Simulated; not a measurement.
# Infrared spectrum of HfS₂ from first principles

HfS₂ (space group P3̄m1, No. 164); a = 3.593 Å and c = 5.947 Å. The modes were computed with PBEsol by linear response (a plane-wave cutoff of 789 eV and 9 × 9 × 4 k-points), at the computed lattice constants. Each line is drawn with a width of 10 cm⁻¹, chosen for the plot; the lines are those of transverse modes, and the longitudinal ones of polar modes lie higher.

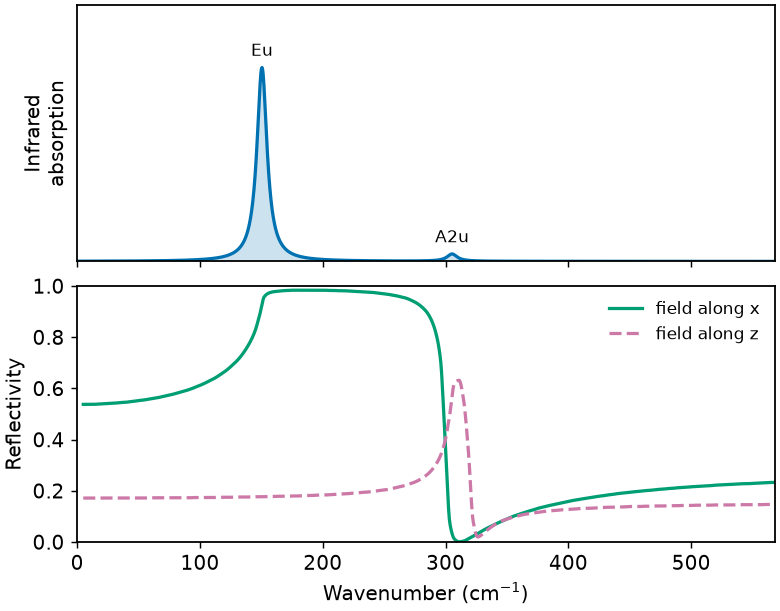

**At which wavenumber is the strongest infrared line?** 150.5 cm⁻¹.

**How many lines does the infrared spectrum show, counting those above 3 % of the strongest?** Two, although there are 6 optical modes at the zone centre.

```
frequency (cm⁻¹)  modes  symmetry  infrared (strongest = 100)
           150.5      2        Eu                         100
           257.3      2        Eg                           0
           305.3      1       A2u                         3.7
           323.7      1       A1g                           0
```

With the field along x more than 80 % of the light is reflected from about 145 to 295 cm⁻¹: the reststrahlen band. The reflectivity treats each mode as an oscillator whose damping is assumed to be 2 % of its frequency.

Its layers are held together partly by dispersion forces, which PBEsol leaves out, so spacings and soft modes between them are uncertain.

Measured cost: 4.5 min on 4 threads of AMD EPYC (Zen 3), shared host (DFPT phonons, PBEsol, HfS2, 3 atoms, k-mesh 9×9×4, cutoff 789.1 eV).
